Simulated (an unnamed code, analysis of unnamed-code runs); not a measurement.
# Migration in Li5SbO5 (C2/m): V_Li hop (2.6 Å), charge 0

Wanted: path and barrier of a jump of Li in Li5SbO5 (C2/m) at charge 0. The case: V_Li hop (2.6 Å), in a cell of 88 host atoms with 1 Li taken out.

Method: plane-wave PAW DFT, PBEsol; nudged elastic band between two relaxed defect structures, in the unnamed code.

### 1. Starting point

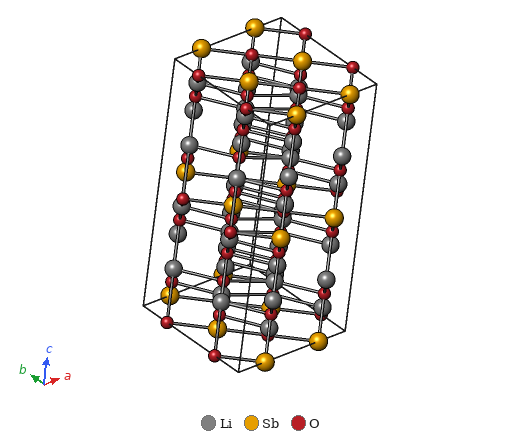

The starting structure, seen slightly off an axis (lithium grey, antimony orange, oxygen red). Some periodic images of atoms are drawn too.

The cell holds 87 atoms: 39 Li, 8 Sb and 40 O. Cell: a = 10.478 Å, b = 10.478 Å, c = 11.601 Å, α = 107.4°, β = 107.4°, γ = 45.2°. It derives from Li5SbO5 (space group C2/m). Nearest the centre at fractional (0.750, 0.500, 0.500): Li47 at 1.31 Å, O73 at 1.55 Å, O66 at 1.55 Å, Li60 at 2.36 Å, Li67 at 2.37 Å, O86 at 2.51 Å, O53 at 2.51 Å, O63 at 2.62 Å.

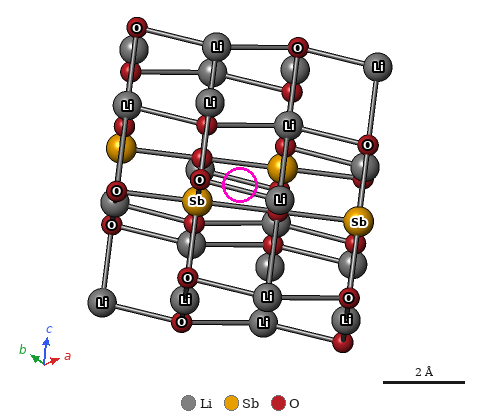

The atoms within 5 Å of the centre. A ring marks the middle of the ideal hop wherever no atom is near it.

The cell's shortest repeat is 8.1 Å.

### 2. Relaxation of the start point, charge 0

A barrier is counted from a minimum, so both ends are relaxed first. Small random displacements break the symmetry of the ideal sites, so that the defect can distort if it gains by it. The cell holds an odd number of electrons, so the run is spin-polarised with the moment held at 1 μB.

q0_M1.start/input.yaml

```yaml
crystal:
  lattice:
    - [9.67252122, -4.02857645, -0.00426987]
    - [9.67252122, 4.02857645, -0.00426987]
    - [-3.76185088, 0.0, 10.97365054]
  atoms:
    - { symbol: Li, position: [0.14416166, 0.14416166, 0.3285463] }
    - { symbol: Li, position: [0.0, 0.0, 0.25] }
    - { symbol: Li, position: [0.34427385, 0.34427385, 0.43001393] }
    - { symbol: Li, position: [0.15572615, 0.15572615, 0.06998607] }
    - { symbol: Li, position: [0.35583834, 0.35583834, 0.1714537] }
    - { symbol: Sb, position: [0.0, 0.0, 0.0] }
    - { symbol: O, position: [0.07251339, 0.07251339, 0.41288108] }
    - { symbol: O, position: [0.25, 0.25, 0.0] }
    - { symbol: O, position: [0.42104472, 0.42104472, 0.34073075] }
    - { symbol: O, position: [0.07895528, 0.07895528, 0.15926925] }
    - { symbol: O, position: [0.42748661, 0.42748661, 0.08711892] }
    - { symbol: Li, position: [0.14416166, 0.14416166, 0.8285463] }
    - { symbol: Li, position: [0.0, 0.0, 0.75] }
    - { symbol: Li, position: [0.34427385, 0.34427385, 0.93001393] }
    - { symbol: Li, position: [0.15572615, 0.15572615, 0.56998607] }
    - { symbol: Li, position: [0.35583834, 0.35583834, 0.6714537] }
    - { symbol: Sb, position: [0.0, 0.0, 0.5] }
    - { symbol: O, position: [0.07251339, 0.07251339, 0.91288108] }
    - { symbol: O, position: [0.25, 0.25, 0.5] }
    - { symbol: O, position: [0.42104472, 0.42104472, 0.84073075] }
    - { symbol: O, position: [0.07895528, 0.07895528, 0.65926925] }
    - { symbol: O, position: [0.42748661, 0.42748661, 0.58711892] }
    - { symbol: Li, position: [0.14416166, 0.64416166, 0.3285463] }
    - { symbol: Li, position: [0.0, 0.5, 0.25] }
    - { symbol: Li, position: [0.34427385, 0.84427385, 0.43001393] }
    - { symbol: Li, position: [0.15572615, 0.65572615, 0.06998607] }
    - { symbol: Li, position: [0.35583834, 0.85583834, 0.1714537] }
    - { symbol: Sb, position: [0.0, 0.5, 0.0] }
    - { symbol: O, position: [0.07251339, 0.57251339, 0.41288108] }
    - { symbol: O, position: [0.25, 0.75, 0.0] }
    - { symbol: O, position: [0.42104472, 0.92104472, 0.34073075] }
    - { symbol: O, position: [0.07895528, 0.57895528, 0.15926925] }
    - { symbol: O, position: [0.42748661, 0.92748661, 0.08711892] }
    - { symbol: Li, position: [0.14416166, 0.64416166, 0.8285463] }
    - { symbol: Li, position: [0.0, 0.5, 0.75] }
    - { symbol: Li, position: [0.34427385, 0.84427385, 0.93001393] }
    - { symbol: Li, position: [0.15572615, 0.65572615, 0.56998607] }
    - { symbol: Li, position: [0.35583834, 0.85583834, 0.6714537] }
    - { symbol: Sb, position: [0.0, 0.5, 0.5] }
    - { symbol: O, position: [0.07251339, 0.57251339, 0.91288108] }
    - { symbol: O, position: [0.25, 0.75, 0.5] }
    - { symbol: O, position: [0.42104472, 0.92104472, 0.84073075] }
    - { symbol: O, position: [0.07895528, 0.57895528, 0.65926925] }
    - { symbol: O, position: [0.42748661, 0.92748661, 0.58711892] }
    - { symbol: Li, position: [0.64416166, 0.14416166, 0.3285463] }
    - { symbol: Li, position: [0.5, 0.0, 0.25] }
    - { symbol: Li, position: [0.84427385, 0.34427385, 0.43001393] }
    - { symbol: Li, position: [0.65572615, 0.15572615, 0.06998607] }
    - { symbol: Li, position: [0.85583834, 0.35583834, 0.1714537] }
    - { symbol: Sb, position: [0.5, 0.0, 0.0] }
    - { symbol: O, position: [0.57251339, 0.07251339, 0.41288108] }
    - { symbol: O, position: [0.75, 0.25, 0.0] }
    - { symbol: O, position: [0.92104472, 0.42104472, 0.34073075] }
    - { symbol: O, position: [0.57895528, 0.07895528, 0.15926925] }
    - { symbol: O, position: [0.92748661, 0.42748661, 0.08711892] }
    - { symbol: Li, position: [0.64416166, 0.14416166, 0.8285463] }
    - { symbol: Li, position: [0.5, 0.0, 0.75] }
    - { symbol: Li, position: [0.84427385, 0.34427385, 0.93001393] }
    - { symbol: Li, position: [0.65572615, 0.15572615, 0.56998607] }
    - { symbol: Li, position: [0.85583834, 0.35583834, 0.6714537] }
    - { symbol: Sb, position: [0.5, 0.0, 0.5] }
    - { symbol: O, position: [0.57251339, 0.07251339, 0.91288108] }
    - { symbol: O, position: [0.75, 0.25, 0.5] }
    - { symbol: O, position: [0.92104472, 0.42104472, 0.84073075] }
    - { symbol: O, position: [0.57895528, 0.07895528, 0.65926925] }
    - { symbol: O, position: [0.92748661, 0.42748661, 0.58711892] }
    - { symbol: Li, position: [0.64416166, 0.64416166, 0.3285463] }
    - { symbol: Li, position: [0.5, 0.5, 0.25] }
    - { symbol: Li, position: [0.84427385, 0.84427385, 0.43001393] }
    - { symbol: Li, position: [0.65572615, 0.65572615, 0.06998607] }
    - { symbol: Li, position: [0.85583834, 0.85583834, 0.1714537] }
    - { symbol: Sb, position: [0.5, 0.5, 0.0] }
    - { symbol: O, position: [0.57251339, 0.57251339, 0.41288108] }
    - { symbol: O, position: [0.75, 0.75, 0.0] }
    - { symbol: O, position: [0.92104472, 0.92104472, 0.34073075] }
    - { symbol: O, position: [0.57895528, 0.57895528, 0.15926925] }
    - { symbol: O, position: [0.92748661, 0.92748661, 0.08711892] }
    - { symbol: Li, position: [0.64416166, 0.64416166, 0.8285463] }
    - { symbol: Li, position: [0.5, 0.5, 0.75] }
    - { symbol: Li, position: [0.84427385, 0.84427385, 0.93001393] }
    - { symbol: Li, position: [0.85583834, 0.85583834, 0.6714537] }
    - { symbol: Sb, position: [0.5, 0.5, 0.5] }
    - { symbol: O, position: [0.57251339, 0.57251339, 0.91288108] }
    - { symbol: O, position: [0.75, 0.75, 0.5] }
    - { symbol: O, position: [0.92104472, 0.92104472, 0.84073075] }
    - { symbol: O, position: [0.57895528, 0.57895528, 0.65926925] }
    - { symbol: O, position: [0.92748661, 0.92748661, 0.58711892] }
basis:
  ecutwfc: 420
  xc_grid: 2
hamiltonian:
  xc: pbesol
kpoints:
  mp_grid: { grid: [1, 1, 1], shift: [0.25, 0.25, 0.25] }
magnetization:
  spin_polarized: true
  initial_magnetization: 1
  spin_locking: { lock_magnetization: hard }
scf:
  occupations: { method: fixed }
  max_iter: 100
output:
  forces: true
relax:
  f_tol: 0.02
  max_steps: 70
  random_displacement: { amplitude: 0.03, seed: 3977 }
```

Command:

```
dft run input.yaml --threads 32 --pin off --max-ram 84787MiB --backend cuda --events-out ev --progress --plain --runs-dir out --max-vram 78GiB
```

What it wrote:

```text
[...]
Engine: dft, aarch64-unknown-linux-gnu
[...]
Pseudopotential: Li, paw, valence charge 3, recommended cutoff 420 eV (normal), Li.paw
Pseudopotential: Sb, paw, valence charge 15, recommended cutoff 420 eV (normal), Sb.paw
Pseudopotential: O, paw, valence charge 6, recommended cutoff 420 eV (normal), O.paw
Functional definition: PBEsol
[...]
Crystal: 87 atoms, lattice volume = 855.080 Å³
Basis set: ecut = 420 eV, 16739 PW (Γ), exchange–correlation on 144×144×160 points (8 copies of the dense FFT grid, shifted against one another)
Bands: 326, of which v1, the nominal top of the filled ones, is band 239 counted from 1 (238 counted from 0)
[...]
k-points: 1
[...]
spin=Collinear: Resta preconditioning applied to the charge; magnetization (m = ρ↑ − ρ↓) channel mixes plain (no charge-response kernel on spin).
SCF iter   2: F=—  HF=-81683.607119 eV  |F-HF|=—  |Δ(HF+E_count)|=    1.11e1  Δρ=3.09e-2 (↑2.51e-2 ↓3.09e-2)  dr2=2.55e1  dr2_m=5.52e-1  M=1.000 μB ∫|m|=1.065 μB  β_m=0.43  ethr=3.10e-3  ⟨swp⟩=2.0  Hψ [...]
[...]
SCF iter  17: F=-81676.836128 eV  HF=-81676.836128 eV  |F-HF|=8.29e-8  |Δ(HF+E_count)|=   6.46e-7  Δρ=5.65e-6 (↑3.32e-6 ↓5.65e-6)  dr2=7.49e-7  dr2_m=3.84e-8  M=1.000 μB ∫|m|=1.132 μB  ethr=1.48e-9  ⟨ [...]
SCF 1 converged in 17 iterations: F = -81676.836128 eV  dr2 = 7.49e-7
[...]
relax step   1: F+E_penalty+E_count = -81676.83612777 eV  Δ(F+E_penalty+E_count) = +0.000e0 eV  max|allowed force component| = 1.379e0 eV/Å  Δτ_max = 0.0000 Å  (17 SCF iters, dr2 threshold 1.00e-5 eV, [...]
[...]
SCF iter   1: F=—  HF=-81677.493728 eV  |F-HF|=—  |Δ(HF+E_count)|=         —  Δρ=4.95e-3 (↑3.71e-3 ↓4.95e-3)  dr2=3.16e-1  dr2_m=2.81e-2  M=1.000 μB ∫|m|=1.137 μB  β_m=0.30  ethr=6.46e-5  ⟨swp⟩=2.0  H [...]
[...]
SCF 9 converged in 12 iterations: F = -81677.657616 eV  dr2 = 2.49e-9
[...]
SCF converged after 12 iterations
[...]
```

It took 11 s on 1 × NVIDIA GB200 with 32 threads of Arm Neoverse V2, shared host; peak memory 1.5 GiB.

The steps of the relaxation:

```
step  energy less that of the first step (eV)  largest force component (eV/Å)
   1                                   0.0000                          1.3788
   2                                  -0.6182                          0.4473
   3                                  -0.6322                          0.2919
   4                                  -0.8037                          0.1956
   5                                  -0.8124                          0.0756
   6                                  -0.8183                          0.0214
   7                                  -0.8144                          0.0905
   8                                  -0.8212                          0.0241
   9                                  -0.8215                          0.0139
```

Relaxation step 7 was tried and not accepted.

The atoms that moved most (Å, from the sites as typed, ahead of the random displacement, the mean shift of all atoms taken out):

| atom | dx | dy | dz | length |
| --- | --- | --- | --- | --- |
| O41 | 0.041 | -0.002 | 0.177 | 0.182 |
| O63 | -0.035 | 0.002 | -0.175 | 0.179 |
| O84 | 0.178 | 0.001 | 0.008 | 0.178 |
| O52 | 0.010 | 0.001 | 0.169 | 0.169 |
| O30 | -0.026 | -0.002 | -0.165 | 0.167 |
| O44 | 0.026 | 0.159 | 0.014 | 0.161 |
| O19 | 0.109 | 0.004 | -0.118 | 0.160 |
| O86 | -0.117 | -0.091 | 0.051 | 0.157 |

Neighbours of Li47 at the end:

```csv
atom,distance (Å)
O66,2.004
O73,2.048
O53,2.065
O7,2.152
O63,2.197
Li67,2.604
Li15,2.643
Li60,2.702
Li1,2.719
```

Numbers from this step:

```
free energy                                                                                       : -81677.6576 eV
total moment                                                                                      : 1 μB
integral of the absolute spin density                                                             : 1.138 μB
spin contamination                                                                                : 0.001080
r.m.s. move of the farther half of the atoms                                                      : 0.05820 Å
largest move from the ideal geometry of this structure, a common shift of the far atoms taken out : 0.1879 Å
```

The relaxation gained 0.821 eV and ended with a largest force component of 0.014 eV/Å.

### 3. Relaxation of the end point, charge 0

The end point is relaxed in the same cell and settings, so that the two energies compare. Atoms more than 3.2 Å from the middle of the hop start where the first relaxation left them, the nearer ones on or close to their ideal places, with small random displacements.

q0_M1.end/input.yaml

```yaml
crystal:
  lattice:
    - [9.67252122, -4.02857645, -0.00426987]
    - [9.67252122, 4.02857645, -0.00426987]
    - [-3.76185088, 0.0, 10.97365054]
  atoms:
    - { symbol: Li, position: [0.14447419, 0.1440661, 0.33065476] }
    - { symbol: Li, position: [0.00583742, -0.00486194, 0.25039669] }
[... 12 atom lines left out ...]
    - { symbol: Li, position: [0.15572615, 0.15572615, 0.56998607] }
[... 23 atom lines left out ...]
    - { symbol: Sb, position: [0.0, 0.5, 0.5] }
[... 7 atom lines left out ...]
    - { symbol: Li, position: [0.65551, 0.65551, 0.570323] }
[... 5 atom lines left out ...]
    - { symbol: O, position: [0.92104472, 0.42104472, 0.34073075] }
[... 6 atom lines left out ...]
    - { symbol: Li, position: [0.85583834, 0.35583834, 0.6714537] }
[... 2 atom lines left out ...]
    - { symbol: O, position: [0.75, 0.25, 0.5] }
[... 2 atom lines left out ...]
    - { symbol: O, position: [0.92748661, 0.42748661, 0.58711892] }
    - { symbol: Li, position: [0.64416166, 0.64416166, 0.3285463] }
[... 5 atom lines left out ...]
    - { symbol: O, position: [0.57251339, 0.57251339, 0.41288108] }
[... 8 atom lines left out ...]
    - { symbol: Sb, position: [0.5, 0.5, 0.5] }
[... 1 atom line left out ...]
    - { symbol: O, position: [0.75, 0.75, 0.5] }
[... 1 atom line left out ...]
    - { symbol: O, position: [0.57895528, 0.57895528, 0.65926925] }
    - { symbol: O, position: [0.92488945, 0.93140069, 0.58748255] }
basis:
  ecutwfc: 420
  xc_grid: 2
hamiltonian:
  xc: pbesol
kpoints:
  mp_grid: { grid: [1, 1, 1], shift: [0.25, 0.25, 0.25] }
magnetization:
  spin_polarized: true
  initial_magnetization: 1
  spin_locking: { lock_magnetization: hard }
scf:
  occupations: { method: fixed }
  max_iter: 100
output:
  forces: true
relax:
  f_tol: 0.02
  max_steps: 70
  random_displacement: { amplitude: 0.01, seed: 3977 }
```

What it wrote:

```text
[...]
Crystal: 87 atoms, lattice volume = 855.080 Å³
Basis set: ecut = 420 eV, 16739 PW (Γ), exchange–correlation on 144×144×160 points (8 copies of the dense FFT grid, shifted against one another)
Bands: 326, of which v1, the nominal top of the filled ones, is band 239 counted from 1 (238 counted from 0)
[...]
k-points: 1
[...]
SCF iter  18: F=-81677.052714 eV  HF=-81677.052715 eV  |F-HF|=1.87e-7  |Δ(HF+E_count)|=   9.94e-8  Δρ=4.57e-6 (↑1.20e-6 ↓4.57e-6)  dr2=3.14e-7  dr2_m=3.44e-8  M=1.000 μB ∫|m|=1.135 μB  ethr=1.17e-10   [...]
SCF 1 converged in 18 iterations: F = -81677.052714 eV  dr2 = 3.14e-7
[...]
relax step   1: F+E_penalty+E_count = -81677.05271444 eV  Δ(F+E_penalty+E_count) = +0.000e0 eV  max|allowed force component| = 9.647e-1 eV/Å  Δτ_max = 0.0000 Å  (18 SCF iters, dr2 threshold 1.00e-5 eV [...]
[...]
SCF 6 converged in 9 iterations: F = -81677.652795 eV  dr2 = 3.62e-7
[...]
SCF 7 converged in 10 iterations: F = -81677.653712 eV  dr2 = 8.71e-9
[...]
SCF 8 converged in 9 iterations: F = -81677.653863 eV  dr2 = 1.27e-8
[...]
SCF converged after 9 iterations
[...]
```

The job ended after 8.2 s (1 × NVIDIA GB200 with 32 threads; peak memory 1.4 GiB).

Relaxation path:

```csv
step,energy less that of the first step (eV),largest force component (eV/Å)
1,0.0000,0.9647
2,-0.4195,0.3761
3,-0.5245,0.3974
4,-0.5937,0.1519
5,-0.5962,0.1821
6,-0.6001,0.0620
7,-0.6010,0.0264
8,-0.6011,0.0038
```

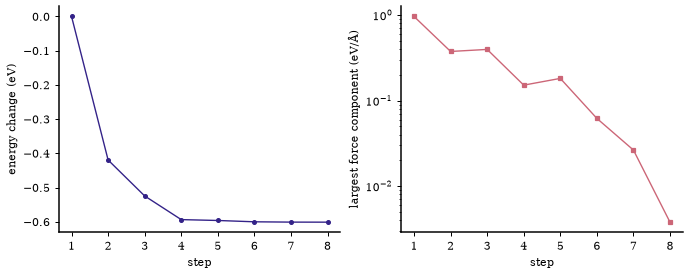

Energy and largest force along the relaxation.

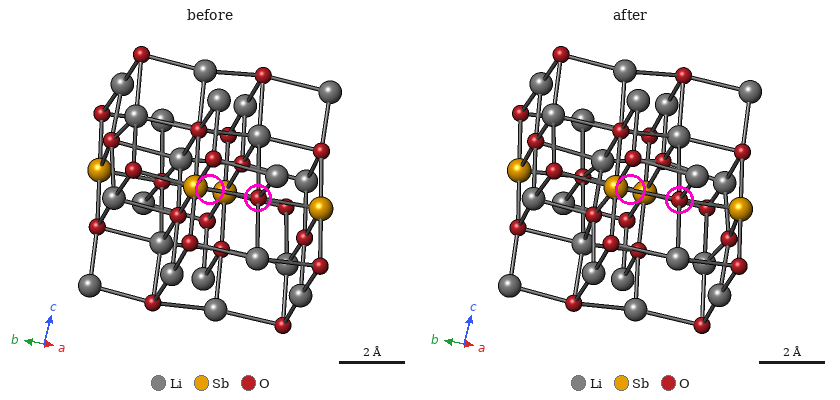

Before and after: the atoms that start within 5 Å of the centre. O63, which moves most, is ringed if it is among them. A ring with no atom in it marks the middle of the ideal hop.

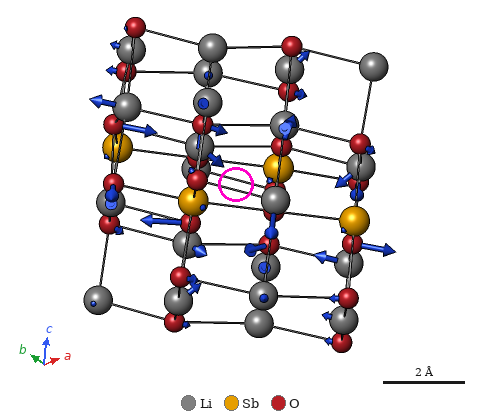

Displacements in the relaxation from the typed sites near the centre, exaggerated; the longest in the cell stands for 0.19 Å. A ring marks the middle of the ideal hop wherever no atom is near it.

The atoms that moved most (Å, from the sites as typed, ahead of the random displacement):

| atom | dx | dy | dz | length |
| --- | --- | --- | --- | --- |
| O63 | -0.187 | 0.000 | -0.047 | 0.193 |
| O73 | -0.024 | 0.155 | -0.004 | 0.157 |
| O84 | 0.025 | -0.002 | 0.144 | 0.146 |
| O53 | 0.105 | 0.071 | -0.056 | 0.139 |
| O19 | -0.135 | 0.000 | -0.024 | 0.137 |
| O41 | -0.134 | 0.001 | -0.020 | 0.135 |
| O44 | -0.022 | -0.133 | -0.005 | 0.134 |
| O7 | -0.021 | -0.132 | -0.004 | 0.134 |

Neighbours of Li47 at the end:

| atom | distance (Å) |
| --- | --- |
| O73 | 1.995 |
| O66 | 2.046 |
| O86 | 2.070 |
| O44 | 2.151 |
| O84 | 2.195 |
| Li60 | 2.600 |
| Li25 | 2.639 |
| Li67 | 2.691 |
| Li38 | 2.724 |

Numbers from this step:

| Item | Value |
| --- | --- |
| free energy | -81677.6539 eV |
| total moment | 1 μB |
| integral of the absolute spin density | 1.138 μB |
| spin contamination | 0.001095 |
| r.m.s. move of the farther half of the atoms | 0.04580 Å |
| largest move from the ideal geometry of this structure, a common shift of the far atoms taken out | 0.1959 Å |

The relaxation gained 0.601 eV and ended with a largest force component of 0.0038 eV/Å. The end lies 0.004 eV above the start.

[end of part 1 of 3]

[Logs are printed without paths, hosts, clocks, repeated set-up lines and the standing remarks that a program may print on its own settings, such as how far it seeks lower states.]

[Hosts, paths, dates, database ids (printed as entryN), source tags and the programs' standing remarks are cut or masked in the printed files.]
